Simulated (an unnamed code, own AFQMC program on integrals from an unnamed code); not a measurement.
# InBr₂Cl+ (doublet): AFQMC on the coupled-cluster ladder as a vertical ion, def2-TZVP, part 2 of 2

unnamed code, Gaussian basis, and an in-house AFQMC program on its integrals; all values are calculated; def2-TZVP, frozen cores.

## Step 7: PBE0 (unrestricted)

Contents of in.yaml:

```yaml
crystal:
  periodic: [false, false, false]
  atoms:
    - {symbol: Cl, position_ang: [-1.937889, -0.991449, 0.874273]}
    - {symbol: In, position_ang: [-0.015005, -0.007746, 0.006813]}
    - {symbol: Br, position_ang: [2.183558, -0.785816, 0.777120]}
    - {symbol: Br, position_ang: [-0.230654, 1.785011, -1.658206]}
basis:
  gaussian: {orbitals: def2-TZVP}
total_charge: 1
magnetization: {spin_polarized: true, initial_magnetization: 1}
hamiltonian: {xc: {name: PBE0}}
output: {orbitals: {seedname: orbitals}}
```

Command:

```bash
$ dft run in.yaml --threads 1 --pin off --events-out ev --progress --plain --max-ram 7936MiB --backend cpu
```

Log, shortened:

```text
Functional definition: PBE0
  name "PBE0"
  cite "Adamo & Barone, J. Chem. Phys. 110, 6158 (1999) doi:10.1063/1.478522"
  cite "Perdew, Burke & Ernzerhof, Phys. Rev. Lett. 77, 3865 (1996) doi:10.1103/PhysRevLett.77.3865"
  parent pbe
[...]
1350 factors; integrals over basis functions are off by at most 6.2e-4 eV
[...]
mean field -157763.10388312 eV, -5797.6871320322 hartree, gradient 6.1e-6 eV, S^2 0.755676; 10 other end points of the search recorded, 0 dependent functions left out
reference -157763.10391322 eV, -5797.6871331384 hartree; 54, 53 occupied and 129, 130 virtual orbitals, 1350 factors
Total energy: -157763.10391322 eV, -5797.6871331384 hartree
```

Wall time 2.1 min (1 thread of AMD EPYC 7R13 (Zen 3), shared host); peak memory 3.1 GiB.

From the report: ⟨S²⟩ of the determinant 0.756 (pure doublet: 0.75).

## Step 8: B3LYP (unrestricted)

in.yaml: that of step 7 with these lines changed.

```diff
@@ -11,3 +11,2 @@
 magnetization: {spin_polarized: true, initial_magnetization: 1}
-hamiltonian: {xc: {name: PBE0}}
-output: {orbitals: {seedname: orbitals}}
+hamiltonian: {xc: {name: B3LYP}}
```

The command is unchanged.

Log, shortened:

```text
Functional definition: B3LYP
  name "B3LYP"
  cite "Stephens, Devlin, Chabalowski & Frisch, J. Phys. Chem. 98, 11623 (1994) doi:10.1021/j100096a001"
  cite "Becke, Phys. Rev. A 38, 3098 (1988) doi:10.1103/PhysRevA.38.3098"
  cite "Lee, Yang & Parr, Phys. Rev. B 37, 785 (1988) doi:10.1103/PhysRevB.37.785"
  cite "Vosko, Wilk & Nusair, Can. J. Phys. 58, 1200 (1980) doi:10.1139/p80-159"
[...]
1350 factors; integrals over basis functions are off by at most 6.2e-4 eV
[...]
mean field -157787.13537047 eV, -5798.5702729031 hartree, gradient 5.6e-6 eV, S^2 0.753863; 10 other end points of the search recorded, 0 dependent functions left out
reference -157787.13563662 eV, -5798.5702826839 hartree; 54, 53 occupied and 129, 130 virtual orbitals, 1350 factors
Total energy: -157787.13563662 eV, -5798.5702826839 hartree
```

Wall time 2.5 min (1 thread of AMD EPYC 7R13 (Zen 3), shared host); peak memory 3.9 GiB.

From the report: ⟨S²⟩ of the determinant 0.754 (pure doublet: 0.75).

## Step 9: wB97M-V (unrestricted)

in.yaml: that of step 8 with these lines changed.

```diff
@@ -11,2 +11,3 @@
 magnetization: {spin_polarized: true, initial_magnetization: 1}
-hamiltonian: {xc: {name: B3LYP}}
+hamiltonian: {xc: {name: wB97M-V}}
+output: {orbitals: {seedname: orbitals}}
```

The command is unchanged.

Log, shortened:

```text
Functional definition: wB97M-V
  name "wB97M-V"
  cite "Mardirossian & Head-Gordon, J. Chem. Phys. 144, 214110 (2016) doi:10.1063/1.4952647"
  cite "Becke, J. Chem. Phys. 107, 8554 (1997) doi:10.1063/1.475007"
  cite "Vydrov & Van Voorhis, J. Chem. Phys. 133, 244103 (2010) doi:10.1063/1.3521275"
  # Of w^i u^j: cxij and so on, Table III.
[...]
  gx(w, u) = 1 - cx + cx01*u + cx10*w
  gss(w, u) = css00 + css04*u^4 + css10*w + css20*w^2 + css43*w^4*u^3
  gos(w, u) = cos00 + cos10*w + (cos20 + cos21*u)*w^2 + (cos60 + cos61*u)*w^6
[...]
      + integral(e_c_pw_mod_opposite_spin*gos(b97_w_opposite, b97_u_opposite)) + vv10(b, c)
1350 factors; integrals over basis functions are off by at most 6.2e-4 eV
225 factors; integrals over basis functions are off by at most 4.3e-5 eV
[...]
mean field -157773.30397864 eV, -5798.0619786287 hartree, gradient 1.9e-6 eV, S^2 0.753983; 6 other end points of the search recorded, 0 dependent functions left out
reference -157773.30402900 eV, -5798.0619804794 hartree; 54, 53 occupied and 129, 130 virtual orbitals, 1350 factors
Total energy: -157773.30402900 eV, -5798.0619804794 hartree
```

Wall time 2.7 min (1 thread of AMD EPYC 7R13 (Zen 3), shared host); peak memory 3.9 GiB.

From the report: ⟨S²⟩ of the determinant 0.754 (pure doublet: 0.75).

## Step 10: B2PLYP (unrestricted)

in.yaml: that of step 9 with these lines changed.

```diff
@@ -11,3 +11,3 @@
 magnetization: {spin_polarized: true, initial_magnetization: 1}
-hamiltonian: {xc: {name: wB97M-V}}
-output: {orbitals: {seedname: orbitals}}
+hamiltonian: {xc: {name: B2PLYP}}
+correlation: {electrons: outside_noble_gas}
```

Same command.

Log, shortened:

```text
Functional definition: B2PLYP
  name "B2PLYP"
  cite "Grimme, J. Chem. Phys. 124, 034108 (2006) doi:10.1063/1.2148954"
  cite "Becke, Phys. Rev. A 38, 3098 (1988) doi:10.1103/PhysRevA.38.3098"
  cite "Lee, Yang & Parr, Phys. Rev. B 37, 785 (1988) doi:10.1103/PhysRevB.37.785"
[...]
1350 factors; integrals over basis functions are off by at most 6.2e-4 eV
[...]
mean field -157744.42622896 eV, -5797.0007409018 hartree, gradient 2.2e-6 eV, S^2 0.758756; 14 other end points of the search recorded, 0 dependent functions left out
42 core orbitals not correlated, not the lowest: weight in the atoms' cores, before any rotation towards them, 0.678 or more for the frozen orbitals, at most 0.314 for the correlated occupied ones
reference -157744.42639664 eV, -5797.0007470639 hartree; 12, 11 occupied and 129, 130 virtual orbitals, 1350 factors
second order -17.84529322 eV of doubles, -0.00000000 eV of singles
Total energy: -157749.24462580 eV, -5797.1778137199 hartree
```

It took 3.9 min on 1 thread of AMD EPYC 7R13 (Zen 3), shared host; peak memory 3.9 GiB.

From the report: ⟨S²⟩ of the determinant 0.759 (pure doublet: 0.75).

## Step 11: Phaseless AFQMC, CISD trial on UHF

It reads the integrals that the CCSD(T) run on this determinant wrote.

Command:

```bash
$ afqmc ham --method phaseless --trial cisd --walkers 400 --populations 10 --least-time 60 --time-step 0.005 --steps-per-block 50 --equilibration-blocks 28 --max-blocks 4000 --target-error 0.00029 --factor-cut 1e-05 --start spin_pure --seed 8354 --release-times 0.21,0.42,0.63,0.9 --release-step 0.03 --release-every 5 --taylor-order 6
```

Log:

```text
orbitals 141  electrons 12 11  factors 1153 of 1350
reference energy -5793.36410899 Eh
CCSD correlation -0.57504518 Eh in 23 cycles, weight of the determinant in the CISD state 0.7776
energy of the start -5793.938511 Eh
 block  time / (1/Eh)  mean weight  energy / Eh
     1     0.250  0.9998  -5793.917435
     2     0.500  0.9999  -5793.926989
     3     0.750  0.9992  -5793.935864
     4     1.000  1.0011  -5793.944502
     5     1.250  0.9996  -5793.950157
     6     1.500  1.0003  -5793.957313
     7     1.750  1.0000  -5793.960029
     8     2.000  1.0001  -5793.959851
     9     2.250  0.9993  -5793.963035
    10     2.500  0.9997  -5793.961211
    13     3.250  0.9978  -5793.965063
    17     4.250  1.0000  -5793.969015
    21     5.250  0.9991  -5793.966165
    25     6.250  1.0010  -5793.973666
    29     7.250  0.9997  -5793.963429
    33     8.250  1.0012  -5793.963969
    37     9.250  0.9995  -5793.965590
    41    10.250  0.9996  -5793.968702
    45    11.250  0.9998  -5793.968781
    49    12.250  1.0004  -5793.969391
    53    13.250  1.0023  -5793.963567
    57    14.250  1.0009  -5793.971002
    61    15.250  0.9995  -5793.959437
    65    16.250  0.9995  -5793.961774
    69    17.250  0.9992  -5793.962421
    73    18.250  0.9993  -5793.969464
    77    19.250  1.0006  -5793.964692
    81    20.250  1.0001  -5793.969756
    85    21.250  1.0008  -5793.971753
    89    22.250  0.9990  -5793.966102
    93    23.250  1.0001  -5793.972146
    97    24.250  1.0008  -5793.960312
   101    25.250  1.0002  -5793.963464
   105    26.250  1.0003  -5793.968184
   109    27.250  0.9985  -5793.965718
   113    28.250  1.0014  -5793.970767
   117    29.250  0.9983  -5793.971159
   121    30.250  1.0004  -5793.968523
   125    31.250  1.0000  -5793.957730
   129    32.250  1.0000  -5793.970427
   133    33.250  0.9976  -5793.963850
   137    34.250  1.0021  -5793.964743
   141    35.250  1.0006  -5793.968147
   145    36.250  0.9992  -5793.968052
   149    37.250  1.0015  -5793.966565
   153    38.250  0.9994  -5793.963944
   157    39.250  1.0002  -5793.968416
   161    40.250  0.9994  -5793.974594
   165    41.250  0.9990  -5793.967833
   169    42.250  1.0023  -5793.964045
   173    43.250  1.0000  -5793.960561
error from the spread of 10 populations
released: time / (1/Eh)  energy / Eh  error  mean overlap
  0.21  -5793.968435  0.000550  0.9978
  0.42  -5793.968831  0.000751  0.9975
  0.63  -5793.968168  0.000623  1.0033
  0.90  -5793.970744  0.001066  0.9790
energy -5793.967120 +/- 0.000580 Eh
```

Energy -157661.8772 ± 0.0158 eV. Caveats: constraint bias not in the error; error above the target.

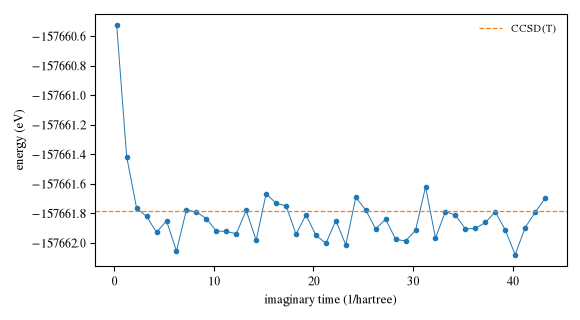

Block energies along the walk.

## Step 12: AFQMC on the ladder

On the UHF determinant, counted from CCSD(T) (a yardstick, not exact):

```tsv
level	energy (eV)	from CCSD(T) (meV)	statistical error (meV)
HF	-157645.4684	+16316.3	
MP2	-157659.7404	+2044.3	
CCSD	-157661.1162	+668.5	
CCSD(T)	-157661.7847	0.0	
Phaseless AFQMC, CISD trial, step 0.005, 400 walkers	-157661.8772	-92.5	15.8
```

The functionals' totals stand on their own zeros and serve differences with other points: PBE -157757.802 eV; r2SCAN -157784.003 eV; PBE0 -157763.104 eV; B3LYP -157787.136 eV; wB97M-V -157773.304 eV; B2PLYP -157749.245 eV.

## Step 13: Results

What follows sums up all 2 parts.

```
                                       quantity             value
Phaseless AFQMC, CISD trial on UHF from CCSD(T)  -92.5 ± 15.8 meV
```

What this shows: On UHF the phaseless walk with the CISD trial lies -92.5 meV from CCSD(T), 6 times its error bar. Error bars are statistical and leave out the constraint, the time step and what remains of the start. In carries a core potential, and spin-orbit coupling is left out.
